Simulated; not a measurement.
# YbIn₁₅O₂₄: single-point calculation (part 1 of 3)

YbIn₁₅O₂₄ (defect cell, 40 atoms in the cell), computed with DFT PBE+U, scalar-relativistic, plane waves, PAW, Ueff = 6 eV on Yb f, spin-polarised.

The structure derives from a Materials Project entry. It belongs to a series of runs on one base structure; here: search for the state of the open shells.

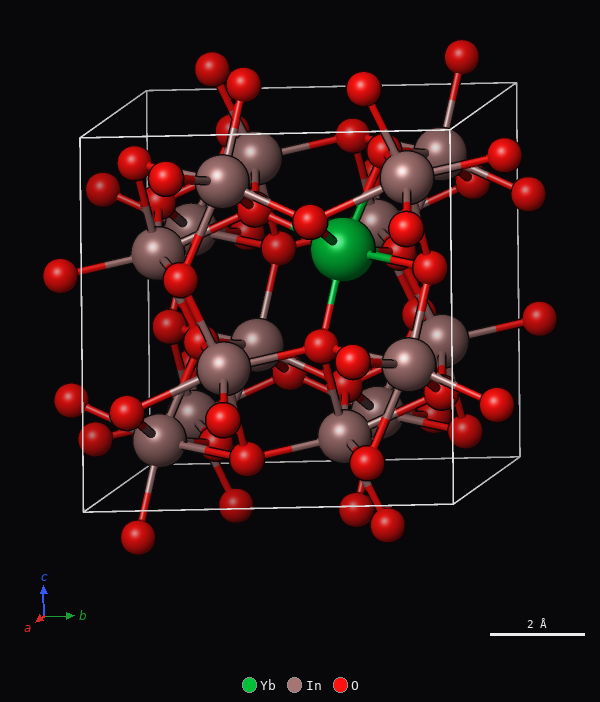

Figure 1. The input geometry (ball-and-stick view of the cell of the calculation, seen slightly off an axis; bonded neighbours outside the cell are drawn too). An atom can appear more than once, as a periodic image.

**Input**
```yaml
crystal:
  lattice:
    - [-5.5752347576, -3.2188632881, 4.9190318982]
    - [5.5752347576, -3.2188632881, 4.9190318982]
    - [0.0, 6.4377265762, 4.9190318982]
  atoms:
    - { symbol: Yb, position: [0.6427971166, 0.6427971166, 0.6427971166], spin: 1.0 }
    - { symbol: In, position: [0.1427971166, 0.1427971166, 0.6427971166] }
    - { symbol: In, position: [0.1427971166, 0.6427971166, 0.1427971166] }
    - { symbol: In, position: [0.6427971166, 0.1427971166, 0.1427971166] }
    - { symbol: In, position: [0.8572028834, 0.8572028834, 0.8572028834] }
    - { symbol: In, position: [0.3572028834, 0.3572028834, 0.8572028834] }
    - { symbol: In, position: [0.3572028834, 0.8572028834, 0.3572028834] }
    - { symbol: In, position: [0.8572028834, 0.3572028834, 0.3572028834] }
    - { symbol: In, position: [0.3572028834, 0.3572028834, 0.3572028834] }
    - { symbol: In, position: [0.8572028834, 0.8572028834, 0.3572028834] }
    - { symbol: In, position: [0.8572028834, 0.3572028834, 0.8572028834] }
    - { symbol: In, position: [0.3572028834, 0.8572028834, 0.8572028834] }
    - { symbol: In, position: [0.1427971166, 0.1427971166, 0.1427971166] }
    - { symbol: In, position: [0.6427971166, 0.6427971166, 0.1427971166] }
    - { symbol: In, position: [0.6427971166, 0.1427971166, 0.6427971166] }
    - { symbol: In, position: [0.1427971166, 0.6427971166, 0.6427971166] }
    - { symbol: O, position: [0.6017163983, 0.25, 0.3982836017] }
    - { symbol: O, position: [0.1017163983, 0.75, 0.3982836017] }
    - { symbol: O, position: [0.1017163983, 0.25, 0.8982836017] }
    - { symbol: O, position: [0.6017163983, 0.75, 0.8982836017] }
    - { symbol: O, position: [0.25, 0.3982836017, 0.6017163983] }
    - { symbol: O, position: [0.75, 0.8982836017, 0.6017163983] }
    - { symbol: O, position: [0.75, 0.3982836017, 0.1017163983] }
    - { symbol: O, position: [0.25, 0.8982836017, 0.1017163983] }
    - { symbol: O, position: [0.3982836017, 0.6017163983, 0.25] }
    - { symbol: O, position: [0.8982836017, 0.1017163983, 0.25] }
    - { symbol: O, position: [0.8982836017, 0.6017163983, 0.75] }
    - { symbol: O, position: [0.3982836017, 0.1017163983, 0.75] }
    - { symbol: O, position: [0.3982836017, 0.75, 0.6017163983] }
    - { symbol: O, position: [0.8982836017, 0.25, 0.6017163983] }
    - { symbol: O, position: [0.8982836017, 0.75, 0.1017163983] }
    - { symbol: O, position: [0.3982836017, 0.25, 0.1017163983] }
    - { symbol: O, position: [0.6017163983, 0.3982836017, 0.75] }
    - { symbol: O, position: [0.1017163983, 0.8982836017, 0.75] }
    - { symbol: O, position: [0.1017163983, 0.3982836017, 0.25] }
    - { symbol: O, position: [0.6017163983, 0.8982836017, 0.25] }
    - { symbol: O, position: [0.75, 0.6017163983, 0.3982836017] }
    - { symbol: O, position: [0.25, 0.1017163983, 0.3982836017] }
    - { symbol: O, position: [0.25, 0.6017163983, 0.8982836017] }
    - { symbol: O, position: [0.75, 0.1017163983, 0.8982836017] }
  host:
    lattice:
      - [2.7876173788, 1.6094316441, 4.9190318982]
      - [-2.7876173788, 1.6094316441, 4.9190318982]
      - [0.0, -3.2188632881, 4.9190318982]
    atoms:
      - { symbol: In, position: [0.6427971166, 0.6427971166, 0.6427971166] }
      - { symbol: In, position: [0.8572028834, 0.8572028834, 0.8572028834] }
      - { symbol: In, position: [0.3572028834, 0.3572028834, 0.3572028834] }
      - { symbol: In, position: [0.1427971166, 0.1427971166, 0.1427971166] }
      - { symbol: O, position: [0.0465672034, 0.75, 0.4534327966] }
      - { symbol: O, position: [0.75, 0.4534327966, 0.0465672034] }
      - { symbol: O, position: [0.4534327966, 0.0465672034, 0.75] }
      - { symbol: O, position: [0.9534327966, 0.25, 0.5465672034] }
      - { symbol: O, position: [0.5465672034, 0.9534327966, 0.25] }
      - { symbol: O, position: [0.25, 0.5465672034, 0.9534327966] }
basis:
  ecutwfc: 420
  xc_grid: 2
kpoints:
  mp_grid: { grid: [1, 1, 1], shift: [0.0, 0.0, 0.0] }
hamiltonian:
  xc: pbe
  hubbard: { sites: [{ species: Yb, l: f, u_eff: 6.0 }] }
scf:
  occupations: { method: gaussian, width: 0.02 }
output:
  forces: true
  stress: false
  eigenvalues: true
  populations: true
  hubbard: { sites: [{ species: Yb, l: f }] }
magnetization:
  spin_polarized: true
```

Launch command:
```bash
dft run input.yaml --threads 8 --pin off --max-ram 16384MiB --backend cpu --events-out ev --progress --plain --runs-dir out
```

**Output**
```
Yb: projections on atomic orbitals take those of the free atom [Kr 4d10] 4f14 5s2 5p6 5d0 6s2, of charge +0.00 (hamiltonian.pseudopotentials.projection_atoms); the dataset's partial waves leave at most 1.5e-4 of an orbital's norm unspanned inside its sphere
In: projections on atomic orbitals take those of the free atom [Kr] 4d10 5s2 5p1, of charge +0.00 (hamiltonian.pseudopotentials.projection_atoms); the dataset's partial waves leave at most 3.8e-6 of an orbital's norm unspanned inside its sphere
O: projections on atomic orbitals take those of the free atom [He] 2s2 2p4, of charge +0.00 (hamiltonian.pseudopotentials.projection_atoms); the dataset's partial waves leave at most 1.9e-8 of an orbital's norm unspanned inside its sphere
Engine: dft, aarch64-unknown-linux-gnu
Pseudopotentials: kind: paw
Pseudopotential: Yb, paw, valence charge 24, recommended cutoff 420 eV (normal), Yb.paw
Pseudopotential: In, paw, valence charge 13, recommended cutoff 420 eV (normal), In.paw
Pseudopotential: O, paw, valence charge 6, recommended cutoff 420 eV (normal), O.paw
Functional definition: PBE
  parameter kappa = 0.804
  parameter beta = 0.06672455060314922
  exchange = pbe_x(kappa = kappa, mu = beta*pi^2/3)
  correlation = pbe_c(beta = beta)
Crystal: 40 atoms, lattice volume = 529.659 Å³
Basis set: ecut = 420 eV, 10397 PW (Γ), exchange–correlation on 120×120×120 points (8 copies of the dense FFT grid, shifted against one another)
Bands: 222, of which v1, the nominal top of the filled ones, is band 182 counted from 1 (181 counted from 0)
Symmetry: 3 space group operations
Space group: R3 (ITA 146), of the structure as read, at distance tolerance 8.1e-5 Å
Magnetic group: BNS 146.10 (UNI 1240), of the structure as read, at distance tolerance 8.1e-5 Å
k-points: 1
Non-local potential: Yb, projectors of the file, l = 0: 3, l = 1: 2, l = 2: 2, l = 3: 3
Non-local potential: In, projectors of the file, l = 0: 2, l = 1: 2, l = 2: 2, l = 3: 2
Non-local potential: O, projectors of the file, l = 0: 2, l = 1: 2, l = 2: 1
PAW form: soft (Blöchl's): semilocal exchange-correlation on the pseudo side does not see the compensation charge
PAW one-centre angular grid: Yb, 590 points (default); XC on 64 Gauss nodes
PAW one-centre angular grid: In, 590 points (default); XC on 64 Gauss nodes
PAW one-centre angular grid: O, 110 points (default); XC on 64 Gauss nodes
Initial density: superposition of atomic densities (chi_scale 0.1, normalization cell, long waves kept (reshape's long-wave potential 0.57 eV rms))
Starting moments: Σ|m| = 1 μB on 1 of 40 sites
Initial wavefunctions: pseudopotential atomic-orbital guess
Functional: x = pbe(κ = 0.804, μ = 0.2195149727645171), c = pbe(β = 0.06672455060314922)
SCF iter   1: F=—  HF=-111425.033337 eV  |F-HF|=—  |Δ(HF+E_count)|=         —  Δρ=3.10e-1 (↑3.10e-1 ↓2.82e-1)  dr2=2.35e3  dr2_m=1.02e0  M=0.226 μB ∫|m|=0.259 μB  β_m=0.30  ethr=3.10e-3  ⟨swp⟩=6.5  Hψ=1676  notcnv=0  defer=10
preconditioner: auto → Resta (q_TF=auto, 2.562 Å⁻¹)  ε∞=4.4  [insulator: Δε(μ)=0.242 eV  Ē_g=16.548 eV  σ=0.020 eV  W_gap=0.69  n_scr=154 (ndim 8)  ℏωp=30.7 eV  f_vac=0.000  D(μ)=88.45/eV (n_scr^D=1478)  ε∞_Penn≈4.4]
spin=Collinear: Resta preconditioning applied to the charge; magnetization (m = ρ↑ − ρ↓) channel mixes plain (no charge-response kernel on spin).
SCF iter   2: F=—  HF=-111761.449290 eV  |F-HF|=—  |Δ(HF+E_count)|=    3.36e2  Δρ=1.89e-1 (↑1.69e-1 ↓1.89e-1)  dr2=1.41e3  dr2_m=5.50e-1  M=0.110 μB ∫|m|=0.137 μB  β_m=0.30  ethr=3.10e-3  ⟨swp⟩=8.5  Hψ=3427  notcnv=0  defer=68
SCF iter   3: F=—  HF=-111484.071475 eV  |F-HF|=—  |Δ(HF+E_count)|=    2.77e2  Δρ=9.70e-2 (↑8.43e-2 ↓9.70e-2)  dr2=1.41e2  dr2_m=2.30e-1  M=0.064 μB ∫|m|=0.101 μB  β_m=0.30  ethr=3.10e-3  ⟨swp⟩=4.5  Hψ=1302  notcnv=0  defer=59
SCF iter   4: F=—  HF=-111430.760316 eV  |F-HF|=—  |Δ(HF+E_count)|=    5.33e1  Δρ=7.52e-2 (↑6.66e-2 ↓7.52e-2)  dr2=8.36e1  dr2_m=1.07e-1  M=0.153 μB ∫|m|=0.167 μB  β_m=0.30  ethr=3.10e-3  ⟨swp⟩=4.0  Hψ=1254  notcnv=0  defer=72
SCF iter   5: F=—  HF=-111388.128606 eV  |F-HF|=—  |Δ(HF+E_count)|=    4.26e1  Δρ=9.90e-2 (↑1.79e-2 ↓9.90e-2)  dr2=4.47e1  dr2_m=1.49e1  M=3.000 μB ∫|m|=3.005 μB  β_m=1.00  ethr=3.10e-3  ⟨swp⟩=6.0  Hψ=1400  notcnv=0  defer=66
SCF iter   6: F=—  HF=-111394.305880 eV  |F-HF|=—  |Δ(HF+E_count)|=    6.18e0  Δρ=6.22e-2 (↑4.90e-2 ↓6.22e-2)  dr2=5.94e1  dr2_m=2.20e-1  M=3.000 μB ∫|m|=3.054 μB  β_m=1.00  ethr=3.10e-3  ⟨swp⟩=4.0  Hψ=906  notcnv=0  defer=69
SCF iter   7: F=—  HF=-111387.437607 eV  |F-HF|=—  |Δ(HF+E_count)|=    6.87e0  Δρ=9.67e-2 (↑2.81e-2 ↓9.67e-2)  dr2=3.17e1  dr2_m=1.87e1  M=0.063 μB ∫|m|=0.327 μB  β_m=0.30  ethr=3.10e-3  ⟨swp⟩=3.5  Hψ=1069  notcnv=0  defer=66
SCF iter   8: F=—  HF=-111386.893996 eV  |F-HF|=—  |Δ(HF+E_count)|=   5.44e-1  Δρ=7.22e-2 (↑1.54e-2 ↓7.22e-2)  dr2=2.25e1  dr2_m=9.20e0  M=0.235 μB ∫|m|=0.374 μB  β_m=0.30  ethr=3.10e-3  ⟨swp⟩=3.5  Hψ=792  notcnv=0  defer=64
SCF iter   9: F=—  HF=-111384.429838 eV  |F-HF|=—  |Δ(HF+E_count)|=    2.46e0  Δρ=5.04e-2 (↑1.14e-2 ↓5.04e-2)  dr2=1.27e1  dr2_m=4.52e0  M=0.608 μB ∫|m|=0.693 μB  β_m=0.30  ethr=3.10e-3  ⟨swp⟩=2.0  Hψ=891  notcnv=0  defer=64
SCF iter  10: F=—  HF=-111385.385587 eV  |F-HF|=—  |Δ(HF+E_count)|=   9.56e-1  Δρ=9.04e-2 (↑1.63e-2 ↓9.04e-2)  dr2=5.97e1  dr2_m=6.89e0  M=3.000 μB ∫|m|=3.035 μB  β_m=1.00  ethr=3.10e-3  ⟨swp⟩=4.0  Hψ=896  notcnv=0  defer=65
SCF iter  11: F=—  HF=-111381.371555 eV  |F-HF|=—  |Δ(HF+E_count)|=    4.01e0  Δρ=7.11e-2 (↑3.93e-2 ↓7.11e-2)  dr2=6.98e0  dr2_m=1.48e1  M=1.000 μB ∫|m|=1.163 μB  β_m=0.30  ethr=3.10e-3  ⟨swp⟩=5.0  Hψ=1040  notcnv=0  defer=68
SCF iter  12: F=—  HF=-111382.320893 eV  |F-HF|=—  |Δ(HF+E_count)|=   9.49e-1  Δρ=3.58e-2 (↑2.56e-2 ↓3.58e-2)  dr2=8.22e-1  dr2_m=4.56e0  M=1.000 μB ∫|m|=1.130 μB  β_m=0.30  ethr=1.92e-3  ⟨swp⟩=2.0  Hψ=845  notcnv=0  defer=64
SCF iter  13: F=—  HF=-111383.192063 eV  |F-HF|=—  |Δ(HF+E_count)|=   8.71e-1  Δρ=1.79e-2 (↑1.79e-2 ↓1.08e-2)  dr2=4.67e-1  dr2_m=9.39e-1  M=1.000 μB ∫|m|=1.135 μB  β_m=0.30  ethr=2.27e-4  ⟨swp⟩=2.0  Hψ=826  notcnv=0  defer=64
SCF iter  14: F=—  HF=-111384.064978 eV  |F-HF|=—  |Δ(HF+E_count)|=   8.73e-1  Δρ=1.51e-2 (↑1.51e-2 ↓4.37e-3)  dr2=1.03e0  dr2_m=3.62e-1  M=1.000 μB ∫|m|=1.120 μB  β_m=0.30  ethr=1.29e-4  ⟨swp⟩=3.0  Hψ=832  notcnv=0  defer=64
SCF iter  15: F=—  HF=-111384.377731 eV  |F-HF|=—  |Δ(HF+E_count)|=   3.13e-1  Δρ=1.08e-2 (↑1.08e-2 ↓2.48e-3)  dr2=5.85e-1  dr2_m=1.85e-1  M=1.000 μB ∫|m|=1.098 μB  β_m=0.30  ethr=1.29e-4  ⟨swp⟩=2.5  Hψ=832  notcnv=0  defer=64
Mixer restart at iter 15: flushing history
spin-set hold released at iteration 15 (site moments' squared step at or under half its running peak, from the soft ceiling on): the magnetisation degrees of freedom join the quasi-Newton model from the next iteration; the mixer history was flushed
SCF iter  16: F=—  HF=-111384.505935 eV  |F-HF|=—  |Δ(HF+E_count)|=   1.28e-1  Δρ=6.64e-3 (↑6.64e-3 ↓2.81e-3)  dr2=1.57e-1  dr2_m=1.04e-1  M=1.000 μB ∫|m|=1.077 μB  β_m=0.48  ethr=1.29e-4  ⟨swp⟩=3.0  Hψ=833  notcnv=0  defer=64
SCF iter  17: F=—  HF=-111384.711094 eV  |F-HF|=—  |Δ(HF+E_count)|=   2.05e-1  Δρ=3.15e-3 (↑3.15e-3 ↓1.26e-3)  dr2=1.03e-1  dr2_m=7.70e-3  M=1.000 μB ∫|m|=1.053 μB  β_m=0.47  ethr=4.32e-5  ⟨swp⟩=3.0  Hψ=835  notcnv=0  defer=64
SCF iter  18: F=—  HF=-111384.705189 eV  |F-HF|=—  |Δ(HF+E_count)|=   5.91e-3  Δρ=6.34e-4 (↑4.18e-4 ↓6.34e-4)  dr2=3.32e-3  dr2_m=6.52e-4  M=1.000 μB ∫|m|=1.033 μB  β_m=0.59  ethr=2.84e-5  ⟨swp⟩=3.5  Hψ=927  notcnv=0  defer=64
SCF iter  19: F=—  HF=-111384.706554 eV  |F-HF|=—  |Δ(HF+E_count)|=   1.37e-3  Δρ=3.93e-4 (↑2.35e-4 ↓3.93e-4)  dr2=1.08e-3  dr2_m=1.83e-4  M=1.000 μB ∫|m|=1.029 μB  β_m=0.79  ethr=9.13e-7  ⟨swp⟩=3.0  Hψ=879  notcnv=0  defer=64
SCF iter  20: F=—  HF=-111384.708611 eV  |F-HF|=—  |Δ(HF+E_count)|=   2.06e-3  Δρ=2.17e-4 (↑8.52e-5 ↓2.17e-4)  dr2=2.18e-4  dr2_m=6.03e-5  M=1.000 μB ∫|m|=1.025 μB  β_m=0.90  ethr=2.99e-7  ⟨swp⟩=3.0  Hψ=899  notcnv=0  defer=64
SCF iter  21: F=—  HF=-111384.709691 eV  |F-HF|=—  |Δ(HF+E_count)|=   1.08e-3  Δρ=1.99e-4 (↑1.73e-4 ↓1.99e-4)  dr2=5.47e-4  dr2_m=1.70e-5  M=1.000 μB ∫|m|=1.025 μB  β_m=0.95  ethr=6.00e-8  ⟨swp⟩=3.0  Hψ=980  notcnv=0  defer=64
SCF iter  22: F=—  HF=-111384.710281 eV  |F-HF|=—  |Δ(HF+E_count)|=   5.90e-4  Δρ=1.67e-4 (↑1.59e-4 ↓1.67e-4)  dr2=4.53e-4  dr2_m=4.19e-6  M=1.000 μB ∫|m|=1.025 μB  β_m=0.97  ethr=6.00e-8  ⟨swp⟩=3.0  Hψ=979  notcnv=0  defer=64
SCF iter  23: F=—  HF=-111384.710276 eV  |F-HF|=—  |Δ(HF+E_count)|=   5.63e-6  Δρ=6.79e-5 (↑4.96e-5 ↓6.79e-5)  dr2=4.90e-5  dr2_m=2.16e-6  M=1.000 μB ∫|m|=1.025 μB  β_m=0.85  ethr=6.00e-8  ⟨swp⟩=2.0  Hψ=745  notcnv=0  defer=64
SCF iter  24: F=—  HF=-111384.711240 eV  |F-HF|=—  |Δ(HF+E_count)|=   9.64e-4  Δρ=4.83e-5 (↑4.75e-5 ↓4.83e-5)  dr2=4.04e-5  dr2_m=7.31e-8  M=1.000 μB ∫|m|=1.025 μB  β_m=0.67  ethr=1.35e-8  ⟨swp⟩=3.0  Hψ=980  notcnv=0  defer=64
SCF iter  25: F=—  HF=-111384.711233 eV  |F-HF|=—  |Δ(HF+E_count)|=   7.32e-6  Δρ=7.97e-6 (↑6.49e-6 ↓7.97e-6)  dr2=7.84e-7  dr2_m=6.49e-8  M=1.000 μB ∫|m|=1.025 μB  β_m=0.78  ethr=1.11e-8  ⟨swp⟩=2.0  Hψ=851  notcnv=0  defer=64
SCF iter  26: F=—  HF=-111384.711233 eV  |F-HF|=—  |Δ(HF+E_count)|=   7.70e-7  Δρ=4.51e-6 (↑3.98e-6 ↓4.51e-6)  dr2=3.32e-7  dr2_m=7.32e-9  M=1.000 μB ∫|m|=1.025 μB  β_m=0.79  ethr=2.16e-10  ⟨swp⟩=2.5  Hψ=744  notcnv=0  defer=64
SCF iter  27: F=—  HF=-111384.711234 eV  |F-HF|=—  |Δ(HF+E_count)|=   1.17e-7  Δρ=3.11e-6 (↑2.67e-6 ↓3.11e-6)  dr2=1.49e-7  dr2_m=2.10e-9  M=1.000 μB ∫|m|=1.025 μB  β_m=0.76  ethr=9.14e-11  ⟨swp⟩=2.0  Hψ=743  notcnv=0  defer=64
SCF iter  28: F=-111384.711234 eV  HF=-111384.711234 eV  |F-HF|=3.96e-8  |Δ(HF+E_count)|=   5.13e-8  Δρ=8.99e-7 (↑7.65e-7 ↓8.99e-7)  dr2=1.11e-8  dr2_m=4.78e-10  M=1.000 μB ∫|m|=1.025 μB  ethr=2.75e-11  ⟨swp⟩=14.5  Hψ=2848  notcnv=0
SCF 1 converged in 28 iterations: F = -111384.711234 eV  dr2 = 1.11e-8
  greatest PAW one-centre occupation: 0.998 electrons in one spin orbital (limit 2), on the Yb atom at site 0 (counted from 0), in its partial waves of l = 0
Symmetry: 1 space group operations
Initial density: read from a saved state, or passed on in memory by an earlier SCF of this step, an earlier step, the calling program or the single point that the run made first
Starting moments: Σ|m| = 1 μB on 1 of 40 sites; this step starts from the density that it was given
iter 1 solved again at ethr=2.95e-12 eV; its pass at ethr=2.75e-7 eV (dr2=1.07e-8 eV) is discarded
```

Timing: the PBE+U single point behind this (40 atoms in its input) needed 44 s of wall time on 8 threads of Arm Neoverse V1, with a peak memory of 1.2 GiB. The machine was shared, so the time is rough. The program was a development build.
